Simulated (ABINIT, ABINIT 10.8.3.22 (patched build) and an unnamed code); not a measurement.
**BeSe (F-43m): one GW calculation in two programs**

Wanted: a cross-check of GW on BeSe (F-43m) between programs and kinds of potentials.

Method: PBE and many-body steps on it, plane waves, in ABINIT 10.8.3.22 (patched build) and the unnamed code.

The database entry behind the starting cell differs from later determinations by our own check (about 1.3 % short), so it need not match the best structure at ambient conditions.

## 1. The starting structure

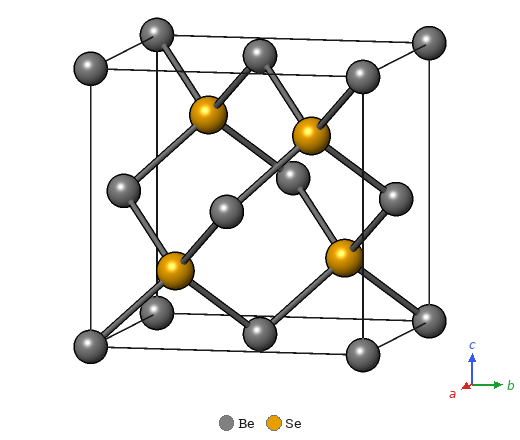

The cell as given, slightly off an axis (beryllium grey, selenium orange). This picture shows the conventional cell, with its axes. Bonds to atoms that aren't drawn are left out. Some periodic images of atoms are drawn too.

The cell and positions come from the Crystallography Open Database and are kept as given unless a step says otherwise.

## 2. Empty states on the mesh, 4×4×4 mesh, 91 bands

This step: ABINIT 10.8.3.22 (patched build); DFT, PBE, plane waves, norm-conserving pseudopotentials.

The sums over transitions need many empty states on a uniform mesh; this step solves for them.

run.abi

```
acell 3*1.0 Angstrom
rprim 
  0.000000000000 2.535000000000 2.535000000000
  2.535000000000 -0.000000000000 2.535000000000
  2.535000000000 2.535000000000 -0.000000000000
ntypat 2
znucl 4 34
natom 2
typat 1 2
xred 
  0.000000000000 0.000000000000 0.000000000000
  0.250000000000 0.250000000000 0.250000000000
pp_dirpath "pseudos"
pseudos "Be.upf, Se.upf"
ecut 39
ngkpt 4 4 4
nshiftk 1
shiftk 0 0 0
kptopt 1
chksymbreak 0
iscf -2
irdden 1
istwfk *1
nband 91
nbdbuf 8
tolwfr 1e-09
nstep 60
prtvol 0
indata_prefix "in"
outdata_prefix "out"
tmpdata_prefix "tmp"
```

Launch:

```
$ abinit run.abi > log
```

Numbers of over 12 decimals in the logs are rounded to 6 here.

Log:

```text
.Version 10.8.3.22 of ABINIT. v10.8.2 released Aug 2026.

 Symmetries : space group F-4 3 m (#216); Bravais cF (face-center cubic)
[... echo of the input left out ...]
== DATASET  1 ==================================================================
-   mpi_nproc: 1, omp_nthreads: -1 (-1 if OMP is not activated)

--- !DatasetInfo
iteration_state: {dtset: 1, }
dimensions: {natom: 2, nkpt: 8, mband: 91, nsppol: 1, nspinor: 1, nspden: 1, mpw: 2637, }
cutoff_energies: {ecut:  39.0, pawecutdg:  -1.0, }
[...]
3.40778    3.40778    3.43619    3.43619    3.43619    3.61448    3.61448    3.61765
   3.61765    3.61765    3.70967    3.70967    3.70967    3.82216    3.82365    3.82843
   3.82917    3.83013    3.84854
 prteigrs : prtvol=0 or 1, do not print more k-points.

== END DATASET(S) ==============================================================
================================================================================

 -outvars: echo values of variables after computation  --------
            nband          91
             nkpt           8
          spgroup         216
 [... the other variables as echoed above ...]

 Calculation completed.
```

Run time: 43 s. Hardware: 1 MPI rank of Intel Xeon Platinum 8375C at 2.90GHz (Ice Lake), shared host; peak memory 0.09 GiB.

This step gave:

```
gap                                                           : 2.536 eV
k of the valence top                                          : 0, 0, 0
k of the conduction bottom                                    : 0.5, 0.5, 0
least direct gap                                              : 4.698 eV
k points computed                                             : 8
lowest point of the top converged band, above the valence top : 89.3829 eV
```

On this mesh the gap is 2.536 eV.

The density comes from a self-consistent run that is not shown.

## 3. Screening, 4×4×4 mesh, 40 bands, screening to 114.3 eV

The RPA dielectric matrix is built and inverted for each q.

This step: RPA screening on PBE, plane waves, norm-conserving pseudopotentials.

Changes to run.abi since step 2:

```diff
@@ -20,10 +20,11 @@
 chksymbreak 0
-iscf -2
-irdden 1
 istwfk *1
-nband 91
-nbdbuf 8
-tolwfr 1e-09
-nstep 60
-prtvol 0
+occopt 1
+irdwfk 1
+optdriver 3
+nband 40
+ecuteps 4.2
+inclvkb 2
+awtr 1
+symchi 1
 indata_prefix "in"
```

Launch:

```
$ abinit run.abi > log
```

Log:

```text
.Version 10.8.3.22 of ABINIT. v10.8.2 released Aug 2026.

 Symmetries : space group F-4 3 m (#216); Bravais cF (face-center cubic)
[... echo of the input left out ...]
== DATASET  1 ==================================================================
-   mpi_nproc: 1, omp_nthreads: -1 (-1 if OMP is not activated)

--- !DatasetInfo
iteration_state: {dtset: 1, }
dimensions: {natom: 2, nkpt: 8, mband: 40, nsppol: 1, nspinor: 1, nspden: 1, mpw: 2637, }
cutoff_energies: {ecut:  39.0, pawecutdg:  -1.0, }
electrons: {nelect:   2.00000000E+01, charge:   0.00000000E+00, occopt:   1.00000000E+00, tsmear:   1.00000000E-02, }

 SCREENING: Calculation of the susceptibility and dielectric matrices

 Based on a program developped by R.W. Godby, V. Olevano, G. Onida, and L. Reining.
 Incorporated in ABINIT by V. Olevano, G.-M. Rignanese, and M. Torrent.
.Using double precision arithmetic ; gwpc =  8

[... cell and pseudopotentials left out ...]
--------------------------------------------------------------------------------

 ==== K-mesh for the wavefunctions ====
 Number of points in the irreducible wedge :     8
[... list of points left out ...]
 Together with 24 symmetry operations and time-reversal symmetry
 yields    64 points in the full Brillouin Zone.

 ==== Q-mesh for the screening function ====
 Number of points in the irreducible wedge :     8
[... list of points left out ...]
 Together with 24 symmetry operations and time-reversal symmetry
 yields    64 points in the full Brillouin Zone.

 setmesh: FFT mesh size selected  =    25x   25x   25
          total number of points  =        15625

 vcoul_init : cutoff-mode = AUXILIARY_FUNCTION
 q-points for optical limit:   1
     1)      0.000010    0.000020    0.000030

- screening: taking advantage of time-reversal symmetry
- Maximum band index for partially occupied states nbvw = 10
- Remaining bands to be divided among processors   nbcw = 30
- Number of bands treated by each node ~30

 Number of electrons calculated from density =   20.0000; Expected =   20.0000
 average of density, n =  0.090964
 r_s =    1.3794
 omega_plasma =   29.0931 [eV]

 calculating chi0 at frequencies [eV] :
  1    0.000000E+00    0.000000E+00
  2    0.000000E+00    2.909312E+01

--------------------------------------------------------------------------------
  q-point number  1        q = ( 0.000000, 0.000000, 0.000000) [r.l.u.]
--------------------------------------------------------------------------------
[... chi0 elements left out ...]
 For q-point:  0.000010 0.000020 0.000030
  dielectric constant =   6.8958
  dielectric constant without local fields =   7.8753

  Average fulfillment of the sum rule on Im[epsilon] for q-point    1 :     40.19  [%]
[... wings left out ...]
  q-point number  2        q = ( 0.250000, 0.000000, 0.000000) [r.l.u.]
--------------------------------------------------------------------------------
[... chi0 elements left out ...]
  Average fulfillment of the sum rule on Im[epsilon] for q-point    2 :     51.61  [%]

 [... 6 further q-points ...]
```

Elapsed: 12 s, on 1 MPI rank; peak memory 0.16 GiB.

This step gave:

* ε∞ with local fields, on this mesh, along the program's q direction: 6.896
* the same without local fields: 7.875
* plasma frequency: 29.09 eV
* plane waves in the screening matrix: 89

Local fields lower ε∞ by 12 %. On a Γ-centred mesh this coarse the value itself is usually too large, while a short band sum pulls it down.

## 4. ABINIT, norm-conserving, Godby-Needs plasmon pole

The self-energy is evaluated for the states that the input lists, and the levels follow from it, in one-shot runs by the linearised quasiparticle equation.

This step: G0W0 on PBE, plane waves, norm-conserving pseudopotentials.

Changes to run.abi since step 3:

```diff
@@ -23,8 +23,17 @@
 irdwfk 1
-optdriver 3
+optdriver 4
 nband 40
+gwcalctyp 0
+ecutsigx 39
+symsigma 1
+nkptgw 2
+kptgw 
+  0.0000000000 0.0000000000 0.0000000000
+  0.5000000000 0.5000000000 0.0000000000
+bdgw 
+  8 14
+  9 12
 ecuteps 4.2
-inclvkb 2
-awtr 1
-symchi 1
+irdscr 1
+ppmodel 1
 indata_prefix "in"
```

Launch:

```
$ abinit run.abi > log
```

Log:

```text
.Version 10.8.3.22 of ABINIT. v10.8.2 released Aug 2026.

 Symmetries : space group F-4 3 m (#216); Bravais cF (face-center cubic)
[... echo of the input left out ...]
== DATASET  1 ==================================================================
-   mpi_nproc: 1, omp_nthreads: -1 (-1 if OMP is not activated)

--- !DatasetInfo
iteration_state: {dtset: 1, }
dimensions: {natom: 2, nkpt: 8, mband: 40, nsppol: 1, nspinor: 1, nspden: 1, mpw: 2637, }
cutoff_energies: {ecut:  39.0, pawecutdg:  -1.0, }
electrons: {nelect:   2.00000000E+01, charge:   0.00000000E+00, occopt:   1.00000000E+00, tsmear:   1.00000000E-02, }

 SIGMA: Calculation of the GW corrections

 Based on a program developped by R.W. Godby, V. Olevano, G. Onida, and L. Reining.
 Incorporated in ABINIT by V. Olevano, G.-M. Rignanese, and M. Torrent.
.Using double precision arithmetic ; gwpc =  8

[... cell and pseudopotentials left out ...]
--------------------------------------------------------------------------------

 ==== K-mesh for the wavefunctions ====
 Number of points in the irreducible wedge :     8
[... list of points left out ...]
 Together with 24 symmetry operations and time-reversal symmetry
 yields    64 points in the full Brillouin Zone.

 ==== Q-mesh for screening function ====
 Number of points in the irreducible wedge :     8
[... list of points left out ...]
 Together with 24 symmetry operations and time-reversal symmetry
 yields    64 points in the full Brillouin Zone.

 vcoul_init : cutoff-mode = AUXILIARY_FUNCTION
 q-points for optical limit:   1
     1)      0.000010    0.000020    0.000030
 setmesh: FFT mesh size selected  =    40x   40x   40
          total number of points  =        64000

 Number of electrons calculated from density =   20.0000; Expected =   20.0000
 average of density, n =  0.090964
 r_s =    1.3794
 omega_plasma =   29.0931 [eV]

 === KS Band Gaps ===
  >>>> For spin  1
   Minimum direct gap =   4.6980 [eV], located at k-point      :   0.0000  0.0000  0.0000
   Fundamental gap    =   2.5364 [eV], Top of valence bands at :   0.0000  0.0000  0.0000
                                       Bottom of conduction at :   0.5000  0.5000  0.0000
 SIGMA fundamental parameters:
 PLASMON POLE MODEL  1
 number of plane-waves for SigmaX                 2637
 number of plane-waves for SigmaC and W             89
 number of plane-waves for wavefunctions          2637
 number of bands                                    40
 number of independent spin polarizations            1
 number of spinorial components                      1
 number of k-points in IBZ                           8
 number of q-points in IBZ                           8
 number of symmetry operations                      24
 number of k-points in BZ                           64
 number of q-points in BZ                           64
 number of frequencies for dSigma/dE                 9
 frequency step for dSigma/dE [eV]                0.25
 number of omega for Sigma on real axis              0
 max omega for Sigma on real axis  [eV]           0.00
 zcut for avoiding poles [eV]                     0.10

 EPSILON^-1 parameters (SCR file):
 dimension of the eps^-1 matrix on file             89
 dimension of the eps^-1 matrix used                89
 number of plane-waves for wavefunctions          2637
 number of bands                                    40
 number of q-points in IBZ                           8
 number of frequencies                               2
 number of real frequencies                          1
 number of imag frequencies                          1

 matrix elements of self-energy operator (all in [eV])

 Perturbative Calculation

--- !SelfEnergy_ee
iteration_state: {dtset: 1, }
kpoint     : [   0.000,    0.000,    0.000, ]
spin       : 1
KS_gap     :    4.698
QP_gap     :    6.422
Delta_QP_KS:    1.724
data: !SigmaeeData |
     Band     E0 <VxcDFT>   SigX SigC(E0)      Z dSigC/dE  Sig(E)    E-E0       E
        8   4.095 -14.348 -18.023   2.201   0.813  -0.230 -15.546  -1.199   2.896
        9   4.095 -14.348 -18.023   2.201   0.813  -0.230 -15.546  -1.199   2.896
       10   4.095 -14.348 -18.023   2.201   0.813  -0.230 -15.546  -1.199   2.896
       11   8.793 -12.390  -7.761  -3.988   0.820  -0.219 -11.864   0.526   9.318
       12   9.119 -10.924  -5.780  -3.957   0.817  -0.224  -9.954   0.969  10.088
       13   9.119 -10.924  -5.780  -3.957   0.817  -0.224  -9.954   0.969  10.088
       14   9.119 -10.924  -5.780  -3.957   0.817  -0.224  -9.954   0.969  10.088

--- !SelfEnergy_ee
iteration_state: {dtset: 1, }
kpoint     : [   0.500,    0.500,    0.000, ]
spin       : 1
KS_gap     :    5.347
QP_gap     :    7.062
Delta_QP_KS:    1.715
data: !SigmaeeData |
     Band     E0 <VxcDFT>   SigX SigC(E0)      Z dSigC/dE  Sig(E)    E-E0       E
        9   1.285 -12.815 -17.053   2.689   0.799  -0.251 -14.053  -1.238   0.047
       10   1.285 -12.815 -17.053   2.689   0.799  -0.251 -14.053  -1.238   0.047
       11   6.631  -9.438  -5.262  -3.601   0.829  -0.206  -8.961   0.477   7.108
       12   8.295 -10.266  -5.601  -3.736   0.824  -0.213  -9.500   0.766   9.061

== END DATASET(S) ==============================================================
================================================================================

 -outvars: echo values of variables after computation  --------
           etotal      0.0000000000E+00
            nband          40
             nkpt           8
          spgroup         216
 [... the other variables as echoed above ...]

 Calculation completed.
```

Run time: 4.7 s. Hardware: 1 MPI rank; peak memory 0.19 GiB.

Numbers from this step:

| Item | Value |
| --- | --- |
| G0W0 gap on the points computed | 4.212 eV |
| starting gap on the mesh | 2.536 eV |
| k of the valence top | 0, 0, 0 |
| k of the conduction bottom | 0.5, 0.5, 0 |
| Z at the valence top | 0.813 |
| Z at the conduction bottom | 0.829 |
| least direct G0W0 gap on the computed points | 6.422 eV |

The gap on the mesh goes from 2.54 eV to 4.21 eV, a correction of +1.68 eV.

## 5. Screening, 4×4×4 mesh, 40 bands, screening to 114.3 eV

This step: RPA screening on PBE, plane waves, norm-conserving pseudopotentials.

Changes to run.abi since step 4:

```diff
@@ -23,17 +23,14 @@
 irdwfk 1
-optdriver 4
+optdriver 3
 nband 40
-gwcalctyp 0
-ecutsigx 39
-symsigma 1
-nkptgw 2
-kptgw 
-  0.0000000000 0.0000000000 0.0000000000
-  0.5000000000 0.5000000000 0.0000000000
-bdgw 
-  8 14
-  9 12
 ecuteps 4.2
-irdscr 1
-ppmodel 1
+inclvkb 2
+awtr 1
+symchi 1
+gwcalctyp 2
+nfreqre 16
+freqremax 40 eV
+nfreqim 8
+spmeth 1
+nomegasf 120
 indata_prefix "in"
```

Launch:

```
$ abinit run.abi > log
```

Log:

```text
.Version 10.8.3.22 of ABINIT. v10.8.2 released Aug 2026.

 Symmetries : space group F-4 3 m (#216); Bravais cF (face-center cubic)
[... echo of the input left out ...]
== DATASET  1 ==================================================================
-   mpi_nproc: 1, omp_nthreads: -1 (-1 if OMP is not activated)

--- !DatasetInfo
iteration_state: {dtset: 1, }
dimensions: {natom: 2, nkpt: 8, mband: 40, nsppol: 1, nspinor: 1, nspden: 1, mpw: 2637, }
cutoff_energies: {ecut:  39.0, pawecutdg:  -1.0, }
electrons: {nelect:   2.00000000E+01, charge:   0.00000000E+00, occopt:   1.00000000E+00, tsmear:   1.00000000E-02, }

 SCREENING: Calculation of the susceptibility and dielectric matrices

 Based on a program developped by R.W. Godby, V. Olevano, G. Onida, and L. Reining.
 Incorporated in ABINIT by V. Olevano, G.-M. Rignanese, and M. Torrent.
.Using double precision arithmetic ; gwpc =  8

[... cell and pseudopotentials left out ...]
--------------------------------------------------------------------------------

 ==== K-mesh for the wavefunctions ====
 Number of points in the irreducible wedge :     8
[... list of points left out ...]
 Together with 24 symmetry operations and time-reversal symmetry
 yields    64 points in the full Brillouin Zone.

 ==== Q-mesh for the screening function ====
 Number of points in the irreducible wedge :     8
[... list of points left out ...]
 Together with 24 symmetry operations and time-reversal symmetry
 yields    64 points in the full Brillouin Zone.

 setmesh: FFT mesh size selected  =    25x   25x   25
          total number of points  =        15625

 vcoul_init : cutoff-mode = AUXILIARY_FUNCTION
 q-points for optical limit:   1
     1)      0.000010    0.000020    0.000030

- screening: taking advantage of time-reversal symmetry
- Maximum band index for partially occupied states nbvw = 10
- Remaining bands to be divided among processors   nbcw = 30
- Number of bands treated by each node ~30

 Number of electrons calculated from density =   20.0000; Expected =   20.0000
 average of density, n =  0.090964
 r_s =    1.3794
 omega_plasma =   29.0931 [eV]

 calculating chi0 at frequencies [eV] :
  1    0.000000E+00    0.000000E+00
  2    2.666667E+00    0.000000E+00
  3    5.333333E+00    0.000000E+00
[...]
23    0.000000E+00    7.409512E+01
 24    0.000000E+00    1.043267E+02

--------------------------------------------------------------------------------
  q-point number  1        q = ( 0.000000, 0.000000, 0.000000) [r.l.u.]
--------------------------------------------------------------------------------
[... chi0 elements left out ...]
  [... further frequencies ...]

 No. of calculated frequencies >  15, stop printing
 For q-point:  0.000010 0.000020 0.000030
  dielectric constant =   6.9780
  dielectric constant without local fields =   7.9771

  Average fulfillment of the sum rule on Im[epsilon] for q-point    1 :     40.19  [%]
[... wings left out ...]
  q-point number  2        q = ( 0.250000, 0.000000, 0.000000) [r.l.u.]
--------------------------------------------------------------------------------
[... chi0 elements left out ...]
  [... further frequencies ...]

 No. of calculated frequencies >  15, stop printing
  Average fulfillment of the sum rule on Im[epsilon] for q-point    2 :     51.61  [%]

 [... 6 further q-points ...]
```

Elapsed: 17 s, on 1 MPI rank; peak memory 0.17 GiB.

This step gave:

```
ε∞ with local fields, on this mesh, along the program's q direction : 6.978
the same without local fields                                       : 7.977
plasma frequency                                                    : 29.09 eV
plane waves in the screening matrix                                 : 89
```

(Part 1 of 2 ends here.)

[Paths, hosts, dates, memory and timing lines, banners, echoed tables and standing remarks are left out of the program output.]

[Logs are printed without paths, hosts, clocks, repeated set-up lines and the standing remarks that a program may print on its own settings, such as how far it seeks lower states.]

[Runs of the session that timed out or met a known fault of the program may be left out.]

[Hosts, paths, dates, database ids (printed as entryN), source tags and the programs' standing remarks are cut or masked in the printed files.]

[G0W0 gaps are taken among the corrected bands and points alone; a level outside them can change the order at an edge.]

[Where the unnamed code stands beside ABINIT at settings called matched, ABINIT's density can come from a denser mesh and the files from another edition; pairs whose starting gaps differed by over 0.03 eV were left out, so agreement reads better than it is.]
